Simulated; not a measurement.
# Preparing KPF6 (R-3) as a host crystal, part 2 of 2

Aim: the runs on the perfect crystal KPF6 (R-3) that a defect calculation needs first.

Plane-wave PAW DFT, PBEsol; single point of the host's primitive cell on a dense mesh (the session's first sound run).

So far: Set-up; Primitive cell on a dense mesh; Self-consistent run.

### Step 4. Defect free supercell relaxed from displaced atoms

This step: plane-wave PAW DFT, PBEsol; relaxation of the defect-free supercell from random displacements, a test of the host's stability.

Input file pristine.rattled/input.yaml:

```yaml
crystal:
  lattice:
    - [7.3058856063, 4.2180550215, 4.7173913795]
    - [-7.3058856063, 4.2180550215, 4.7173913795]
    - [0.0, -8.436110043, 4.7173913795]
  atoms:
    - { symbol: K, position: [0.25, 0.25, 0.25] }
    - { symbol: P, position: [0.0, 0.0, 0.0] }
    - { symbol: F, position: [0.1244975272, 0.4625153881, 0.1134198996] }
    - { symbol: F, position: [0.1134198996, 0.1244975272, 0.4625153881] }
    - { symbol: F, position: [0.0374846119, 0.3865801004, 0.3755024728] }
    - { symbol: F, position: [0.3865801004, 0.3755024728, 0.0374846119] }
    - { symbol: F, position: [0.3755024728, 0.0374846119, 0.3865801004] }
    - { symbol: F, position: [0.4625153881, 0.1134198996, 0.1244975272] }
    - { symbol: K, position: [0.25, 0.25, 0.75] }
    - { symbol: P, position: [0.0, 0.0, 0.5] }
    - { symbol: F, position: [0.1244975272, 0.4625153881, 0.6134198996] }
    - { symbol: F, position: [0.1134198996, 0.1244975272, 0.9625153881] }
    - { symbol: F, position: [0.0374846119, 0.3865801004, 0.8755024728] }
    - { symbol: F, position: [0.3865801004, 0.3755024728, 0.5374846119] }
    - { symbol: F, position: [0.3755024728, 0.0374846119, 0.8865801004] }
    - { symbol: F, position: [0.4625153881, 0.1134198996, 0.6244975272] }
    - { symbol: K, position: [0.25, 0.75, 0.25] }
    - { symbol: P, position: [0.0, 0.5, 0.0] }
    - { symbol: F, position: [0.1244975272, 0.9625153881, 0.1134198996] }
    - { symbol: F, position: [0.1134198996, 0.6244975272, 0.4625153881] }
    - { symbol: F, position: [0.0374846119, 0.8865801004, 0.3755024728] }
    - { symbol: F, position: [0.3865801004, 0.8755024728, 0.0374846119] }
    - { symbol: F, position: [0.3755024728, 0.5374846119, 0.3865801004] }
    - { symbol: F, position: [0.4625153881, 0.6134198996, 0.1244975272] }
    - { symbol: K, position: [0.25, 0.75, 0.75] }
    - { symbol: P, position: [0.0, 0.5, 0.5] }
    - { symbol: F, position: [0.1244975272, 0.9625153881, 0.6134198996] }
    - { symbol: F, position: [0.1134198996, 0.6244975272, 0.9625153881] }
    - { symbol: F, position: [0.0374846119, 0.8865801004, 0.8755024728] }
    - { symbol: F, position: [0.3865801004, 0.8755024728, 0.5374846119] }
    - { symbol: F, position: [0.3755024728, 0.5374846119, 0.8865801004] }
    - { symbol: F, position: [0.4625153881, 0.6134198996, 0.6244975272] }
    - { symbol: K, position: [0.75, 0.25, 0.25] }
    - { symbol: P, position: [0.5, 0.0, 0.0] }
    - { symbol: F, position: [0.6244975272, 0.4625153881, 0.1134198996] }
    - { symbol: F, position: [0.6134198996, 0.1244975272, 0.4625153881] }
    - { symbol: F, position: [0.5374846119, 0.3865801004, 0.3755024728] }
    - { symbol: F, position: [0.8865801004, 0.3755024728, 0.0374846119] }
    - { symbol: F, position: [0.8755024728, 0.0374846119, 0.3865801004] }
    - { symbol: F, position: [0.9625153881, 0.1134198996, 0.1244975272] }
    - { symbol: K, position: [0.75, 0.25, 0.75] }
    - { symbol: P, position: [0.5, 0.0, 0.5] }
    - { symbol: F, position: [0.6244975272, 0.4625153881, 0.6134198996] }
    - { symbol: F, position: [0.6134198996, 0.1244975272, 0.9625153881] }
    - { symbol: F, position: [0.5374846119, 0.3865801004, 0.8755024728] }
    - { symbol: F, position: [0.8865801004, 0.3755024728, 0.5374846119] }
    - { symbol: F, position: [0.8755024728, 0.0374846119, 0.8865801004] }
    - { symbol: F, position: [0.9625153881, 0.1134198996, 0.6244975272] }
    - { symbol: K, position: [0.75, 0.75, 0.25] }
    - { symbol: P, position: [0.5, 0.5, 0.0] }
    - { symbol: F, position: [0.6244975272, 0.9625153881, 0.1134198996] }
    - { symbol: F, position: [0.6134198996, 0.6244975272, 0.4625153881] }
    - { symbol: F, position: [0.5374846119, 0.8865801004, 0.3755024728] }
    - { symbol: F, position: [0.8865801004, 0.8755024728, 0.0374846119] }
    - { symbol: F, position: [0.8755024728, 0.5374846119, 0.3865801004] }
    - { symbol: F, position: [0.9625153881, 0.6134198996, 0.1244975272] }
    - { symbol: K, position: [0.75, 0.75, 0.75] }
    - { symbol: P, position: [0.5, 0.5, 0.5] }
    - { symbol: F, position: [0.6244975272, 0.9625153881, 0.6134198996] }
    - { symbol: F, position: [0.6134198996, 0.6244975272, 0.9625153881] }
    - { symbol: F, position: [0.5374846119, 0.8865801004, 0.8755024728] }
    - { symbol: F, position: [0.8865801004, 0.8755024728, 0.5374846119] }
    - { symbol: F, position: [0.8755024728, 0.5374846119, 0.8865801004] }
    - { symbol: F, position: [0.9625153881, 0.6134198996, 0.6244975272] }
basis:
  ecutwfc: 420
  xc_grid: 2
hamiltonian:
  xc: pbesol
kpoints:
  mp_grid: { grid: [1, 1, 1], shift: [0.25, 0.25, 0.25] }
scf:
  occupations: { method: fermi_dirac, width: 0.01 }
  max_iter: 80
output:
  forces: true
relax:
  f_tol: 0.01
  max_steps: 120
  random_displacement: { amplitude: 0.08, seed: 9760 }
checkpoint:
  write: "../pristine.rattled.run"
  compress: false
  write_wavefunctions: false
  write_every: 100000
```

Run with:

```
> dft run input.yaml --threads 8 --pin off --max-ram 22609MiB --backend cpu --events-out ev --progress --plain --runs-dir out
```

Numbers of over 12 decimals in the logs are rounded to 6 here.

Log:

```text
[... repeated set-up lines and file paths are left out, and long positions are rounded to six places ...]
[...]
Crystal: 64 atoms, lattice volume = 872.245 Å³
Basis set: ecut = 420 eV, 17013 PW (Γ), exchange–correlation on 144×144×144 points (8 copies of the dense FFT grid, shifted against one another)
Bands: 288, of which v1, the nominal top of the filled ones, is band 224 counted from 1 (223 counted from 0)
Symmetry: 1 space group operations
k-points: 1
[...]
SCF iter   1: F=—  HF=-56514.174937 eV  |F-HF|=—  |Δ(HF+E_count)|=         —  Δρ=1.25e-2  dr2=7.94e-1  ethr=1.77e-3  ⟨swp⟩=9.0  Hψ=1568  notcnv=0  defer=17
[...]
SCF iter   7: F=-56513.920043 eV  HF=-56513.920044 eV  |F-HF|=9.41e-7  |Δ(HF+E_count)|=   9.83e-8  Δρ=1.93e-5  dr2=1.72e-6  ethr=5.58e-10  ⟨swp⟩=5.0  Hψ=947  notcnv=0
SCF 1 converged in 7 iterations: F = -56513.920043 eV  dr2 = 1.72e-6
[...]
relax step   1: F+E_penalty+E_count = -56513.92004306 eV  Δ(F+E_penalty+E_count) = +0.000e0 eV  max|allowed force component| = 5.060e0 eV/Å  Δτ_max = 0.0000 Å  (7 SCF iters, dr2 threshold 2.50e-6 eV, accepted)
[... the SCF cycles and remarks between the steps are left out from here to the last step ...]
relax step   2: F+E_penalty+E_count = -56515.91440212 eV  Δ(F+E_penalty+E_count) = -1.994e0 eV  max|allowed force component| = 3.625e0 eV/Å  Δτ_max = 0.1915 Å  (7 SCF iters, dr2 threshold 1.00e-4 eV, accepted)
relax step   3: F+E_penalty+E_count = -56517.32461398 eV  Δ(F+E_penalty+E_count) = -1.410e0 eV  max|allowed force component| = 1.171e0 eV/Å  Δτ_max = 0.1420 Å  (7 SCF iters, dr2 threshold 1.00e-4 eV, accepted)
relax step   4: F+E_penalty+E_count = -56517.57440706 eV  Δ(F+E_penalty+E_count) = -2.498e-1 eV  max|allowed force component| = 3.298e-2 eV/Å  Δτ_max = 0.1770 Å  (7 SCF iters, dr2 threshold 1.00e-4 eV, accepted)
relax step   5: F+E_penalty+E_count = -56517.57440822 eV  Δ(F+E_penalty+E_count) = -1.159e-6 eV  max|allowed force component| = 3.261e-2 eV/Å  Δτ_max = 0.0000 Å  (4 SCF iters, accepted)
relax step   6: F+E_penalty+E_count = -56517.57728130 eV  Δ(F+E_penalty+E_count) = -2.873e-3 eV  max|allowed force component| = 2.774e-3 eV/Å  Δτ_max = 0.0298 Å  (8 SCF iters, accepted)
relax step   7: F+E_penalty+E_count = -56517.57753949 eV  Δ(F+E_penalty+E_count) = -2.582e-4 eV  max|allowed force component| = 1.154e-2 eV/Å  Δτ_max = 0.0139 Å  (6 SCF iters, accepted)
SCF iter   1: F=—  HF=-56517.575917 eV  |F-HF|=—  |Δ(HF+E_count)|=         —  Δρ=5.46e-4  dr2=7.89e-4  ethr=1.21e-6  ⟨swp⟩=3.0  Hψ=571  notcnv=0  defer=56
[...]
SCF iter   6: F=-56517.577553 eV  HF=-56517.577553 eV  |F-HF|=9.26e-9  |Δ(HF+E_count)|=   5.14e-8  Δρ=1.77e-6  dr2=1.93e-8  ethr=2.23e-11  ⟨swp⟩=4.0  Hψ=812  notcnv=0
SCF 8 converged in 6 iterations: F = -56517.577553 eV  dr2 = 1.93e-8
relax step   8: F+E_penalty+E_count = -56517.57755333 eV  Δ(F+E_penalty+E_count) = -1.384e-5 eV  max|allowed force component| = 7.521e-3 eV/Å  Δτ_max = 0.0038 Å  (6 SCF iters, accepted)
SCF converged after 6 iterations
Free energy (F): -56517.577553 eV
[...]
Internal energy: -56517.577553 eV  (E = F + TS)
E sigma→0 (E₀):  -56517.577553 eV
Fermi energy:    4.394048 eV
[...]
--- Forces (eV/Å), atoms counted from 1 ---
  atom   1  K      0.00164932    -0.00015318    -0.00356511
  atom   2  P     -0.00000842     0.00267728     0.00648059
  atom   3  F      0.00151299    -0.00013214    -0.00007988
  atom   4  F     -0.00017521     0.00234440     0.00123920
  atom   5  F     -0.00010515    -0.00001896    -0.00013371
  atom   6  F     -0.00069000     0.00141934     0.00179569
  atom   7  F      0.00006440    -0.00027287    -0.00026238
  atom   8  F     -0.00128704     0.00069377    -0.00027354
  atom   9  K      0.00224693    -0.00184543    -0.00026463
  atom  10  P     -0.00075619     0.00070681    -0.00524168
  atom  11  F     -0.00088068     0.00018959    -0.00049832
  atom  12  F     -0.00085289    -0.00104185    -0.00133523
  atom  13  F      0.00097830    -0.00009895     0.00086372
  atom  14  F     -0.00110539     0.00004865     0.00027530
  atom  15  F     -0.00046072     0.00021543     0.00072661
  atom  16  F      0.00024479     0.00077750     0.00020110
  atom  17  K     -0.00102025     0.00112070     0.00327197
  atom  18  P     -0.00432835    -0.00071071     0.00074815
  atom  19  F     -0.00023899    -0.00039823    -0.00146449
  atom  20  F     -0.00010957    -0.00039598    -0.00098773
  atom  21  F      0.00089988    -0.00021355     0.00008716
  atom  22  F     -0.00019275    -0.00051364    -0.00101987
  atom  23  F     -0.00173662     0.00117587    -0.00158616
  atom  24  F     -0.00021412     0.00013713     0.00080085
  atom  25  K     -0.00051317     0.00084136     0.00319377
  atom  26  P      0.00264794    -0.00064384     0.00230493
  atom  27  F     -0.00051229    -0.00087465    -0.00032741
  atom  28  F      0.00070832    -0.00111980    -0.00120294
  atom  29  F      0.00102584    -0.00029018    -0.00057577
  atom  30  F      0.00064693    -0.00034206    -0.00090724
  atom  31  F      0.00032179     0.00071896     0.00082721
  atom  32  F      0.00032598     0.00204893    -0.00138665
  atom  33  K      0.00134941    -0.00122302    -0.00360934
  atom  34  P      0.00415298    -0.00214506     0.00119044
  atom  35  F      0.00178476    -0.00081822     0.00200087
  atom  36  F      0.00048464     0.00233643     0.00117912
  atom  37  F      0.00026477     0.00184391    -0.00062348
  atom  38  F     -0.00033874     0.00001902     0.00019216
  atom  39  F      0.00033594    -0.00043184     0.00028553
  atom  40  F     -0.00055627    -0.00064309     0.00056574
[...]
atom  53  F      0.00155426     0.00018362    -0.00024803
  atom  54  F     -0.00046126    -0.00247270    -0.00180689
  atom  55  F     -0.00124640     0.00057986    -0.00051272
  atom  56  F      0.00038638    -0.00079208     0.00065246
  atom  57  K     -0.00196057     0.00115973     0.00109845
  atom  58  P      0.00273134    -0.00201079     0.00349505
  atom  59  F     -0.00005100    -0.00013828    -0.00095577
  atom  60  F     -0.00017757     0.00144990     0.00078206
  atom  61  F     -0.00045580     0.00005695    -0.00102407
  atom  62  F     -0.00003382     0.00044200     0.00069914
  atom  63  F      0.00020874     0.00078546    -0.00091136
  atom  64  F     -0.00019287    -0.00016745    -0.00128826
  max |Σ_I F_I| component: 2.04e-5 eV/Å
--- Relaxed structure (8 steps of the walk, 8 accepted, 0 SCFs on fresh bases) ---
  F+E_penalty+E_count = -56517.57755333 eV   max|allowed force component| = 7.521e-3 eV/Å
  atoms:
    - { symbol: K, position: [0.249882, 0.250435, 0.250230] }
    - { symbol: P, position: [-0.000160, 0.000381, -2.8469587487838963e-5] }
    - { symbol: F, position: [0.124308, 0.462931, 0.113452] }
    - { symbol: F, position: [0.113271, 0.124809, 0.462591] }
    - { symbol: F, position: [0.037257, 0.386907, 0.375599] }
    - { symbol: F, position: [0.386321, 0.375751, 0.037661] }
    - { symbol: F, position: [0.375323, 0.037691, 0.386820] }
    - { symbol: F, position: [0.462311, 0.113663, 0.124697] }
    - { symbol: K, position: [0.249781, 0.250472, 0.749973] }
    - { symbol: P, position: [-0.000139, 0.000324, 0.500080] }
    - { symbol: F, position: [0.124324, 0.462849, 0.613485] }
    - { symbol: F, position: [0.113273, 0.124876, 0.962508] }
    - { symbol: F, position: [0.037281, 0.386985, 0.875534] }
    - { symbol: F, position: [0.386379, 0.375702, 0.537779] }
    - { symbol: F, position: [0.375305, 0.037766, 0.886770] }
    - { symbol: F, position: [0.462315, 0.113587, 0.624730] }
    - { symbol: K, position: [0.249712, 0.750206, 0.250063] }
    - { symbol: P, position: [-0.000185, 0.500379, 3.6007214442940194e-5] }
    - { symbol: F, position: [0.124327, 0.962911, 0.113405] }
    - { symbol: F, position: [0.113198, 0.624810, 0.462577] }
    - { symbol: F, position: [0.037333, 0.886911, 0.375574] }
    - { symbol: F, position: [0.386375, 0.875773, 0.037641] }
    - { symbol: F, position: [0.375241, 0.537709, 0.386926] }
    - { symbol: F, position: [0.462222, 0.613648, 0.124730] }
    - { symbol: K, position: [0.249709, 0.750243, 0.750063] }
    - { symbol: P, position: [-0.000199, 0.500331, 0.500098] }
    - { symbol: F, position: [0.124358, 0.962843, 0.613475] }
    - { symbol: F, position: [0.113196, 0.624893, 0.962544] }
    - { symbol: F, position: [0.037335, 0.886977, 0.875485] }
    - { symbol: F, position: [0.386415, 0.875695, 0.537698] }
    - { symbol: F, position: [0.375219, 0.537777, 0.886823] }
    - { symbol: F, position: [0.462296, 0.613599, 0.624831] }
    - { symbol: K, position: [0.749873, 0.250454, 0.250176] }
    - { symbol: P, position: [0.499782, 0.000279, 0.000173] }
    - { symbol: F, position: [0.624212, 0.462779, 0.113604] }
    - { symbol: F, position: [0.613211, 0.124713, 0.462763] }
    - { symbol: F, position: [0.537222, 0.386821, 0.375784] }
    - { symbol: F, position: [0.886419, 0.375883, 0.037533] }
    - { symbol: F, position: [0.875375, 0.037809, 0.386652] }
    - { symbol: F, position: [0.962339, 0.113790, 0.124453] }
    - { symbol: K, position: [0.749883, 0.250494, 0.750172] }
    - { symbol: P, position: [0.499820, 0.000198, 0.500225] }
    - { symbol: F, position: [0.624282, 0.462736, 0.613665] }
    - { symbol: F, position: [0.613208, 0.124774, 0.962729] }
    - { symbol: F, position: [0.537213, 0.386901, 0.875695] }
    - { symbol: F, position: [0.886414, 0.375845, 0.537627] }
    - { symbol: F, position: [0.875362, 0.037872, 0.886556] }
    - { symbol: F, position: [0.962373, 0.113741, 0.624547] }
    - { symbol: K, position: [0.749816, 0.750195, 0.250013] }
    - { symbol: P, position: [0.499723, 0.500286, 0.000213] }
    - { symbol: F, position: [0.624272, 0.962762, 0.113582] }
    - { symbol: F, position: [0.613140, 0.624724, 0.462786] }
    - { symbol: F, position: [0.537299, 0.886811, 0.375718] }
    - { symbol: F, position: [0.886437, 0.875886, 0.037443] }
    - { symbol: F, position: [0.875286, 0.537797, 0.386710] }
    - { symbol: F, position: [0.962308, 0.613792, 0.124521] }
    - { symbol: K, position: [0.749805, 0.750187, 0.750187] }
    - { symbol: P, position: [0.499756, 0.500228, 0.500286] }
    - { symbol: F, position: [0.624322, 0.962725, 0.613628] }
    - { symbol: F, position: [0.613127, 0.624792, 0.962765] }
    - { symbol: F, position: [0.537293, 0.886880, 0.875684] }
    - { symbol: F, position: [0.886445, 0.875832, 0.537557] }
    - { symbol: F, position: [0.875293, 0.537860, 0.886646] }
    - { symbol: F, position: [0.962363, 0.613758, 0.624600] }
```

Wall time 1.7 min (8 threads of Arm Neoverse V2, shared host); peak memory 1.6 GiB; 6.5 min of CPU time.

The steps of the relaxation:

```csv
step,energy less that of the first step (eV),largest force component (eV/Å)
1,0.0000,5.0600
2,-1.9944,3.6251
3,-3.4046,1.1711
4,-3.6544,0.0330
5,-3.6544,0.0326
6,-3.6572,0.0028
7,-3.6575,0.0115
8,-3.6575,0.0075
```

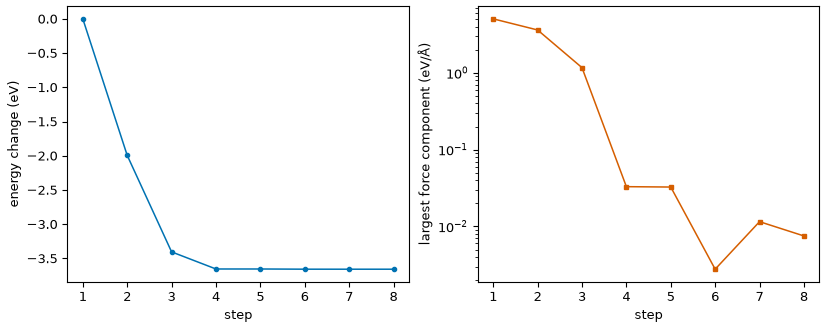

Energy and largest force along the relaxation.

The relaxation ends 57 meV an atom lower than the displaced start, with a largest force component of 0.0075 eV/Å.

### Step 5. What came out

```json
{
  "symmetric supercell less the displaced and relaxed one": "0.000 eV",
  "energy an atom at one point at (¼, ¼, ¼) less that on the dense mesh": "0.000 eV"
}
```

Step 4: The energy fell by 3.658 eV from the randomly displaced start; the atoms end within 0.005 Å of the sites as typed, once the mean shift is taken out. The displaced cell ends within 0.01 eV of the symmetric one, so no lower structure shows in this supercell. All at zero temperature.

[Logs are printed without paths, hosts, clocks, repeated set-up lines and the standing remarks that a program may print on its own settings, such as how far it seeks lower states.]

[Hosts, paths, dates, database ids (printed as entryN), source tags and the programs' standing remarks are cut or masked in the printed files.]

[Runs of the host that timed out are not shown.]

[For some hosts the program warned that the k-mesh of the response run may be too coarse for force constants and the static dielectric constant; such warnings are not always shown.]
